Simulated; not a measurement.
The site moment computed for NaNiO2, space group C2/m.

Computed with an electronic-structure code: PBE with U = 6 eV on Ni d; plane-wave spin-polarised DFT, collinear, default PAW files, self-consistent single point. Settings: cutoff 420 eV, 12×6×6 k-mesh, Fermi-Dirac occupations, smearing width 0.05 eV, search for lower states off, initial order antiferro q=(0,1/2,0) +-, supercell matrix ([1, 0, 0], [0, 2, 0], [0, 0, 1]), start orbitals matrices of the lowest run so far, starting moments 0 0 2 -2 0 0 0 0 μB. Functional: PBE with U = 6 eV on Ni d. The state is antiferromagnetic and need not be the lowest. The cell is a database entry; whether it is the phase that this substance takes at low temperature was not checked, so the results belong to this structure alone. The program's own search for lower states was off in the run that this rests on.

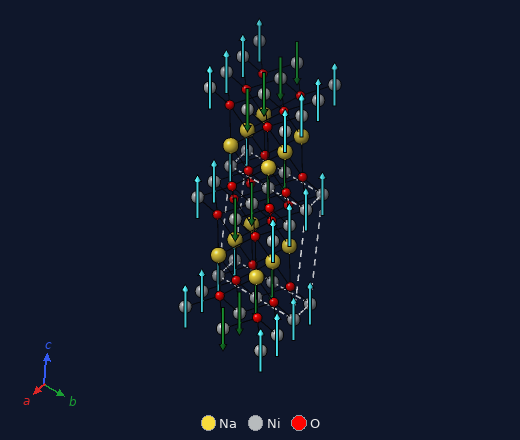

Site moment as arrows, the longest 1.16 μB. Up and down stand for the sign. Arrows give size and sign along the axis of quantisation, drawn up and down the page. The two directions have two colours. Bonds to atoms that aren't drawn are left out. 3×1×2 cells are drawn. Some periodic images of atoms are drawn too.

**Question.** Describe the result.

Of the site moment by atom, the largest in size is 1.16 μB, on Ni3. Opposed moments of equal size cancel, so the cell has no net moment. Symmetry leaves 3 kinds of site among the 8 atoms, and equivalent atoms carry values of equal size.

The run (SCF, PBE+U, spin-polarised, NaNiO2, 8 atoms, k-mesh 12×6×6, cutoff 420 eV) took 1.8 min on 2 threads of Arm Neoverse V2, shared host.

[Hosts, paths, dates, database ids (printed as entryN), source tags and the programs' standing remarks are cut or masked in the printed files.]

[Where a cell is said to come from a database of computed structures, the database is the Materials Project.]
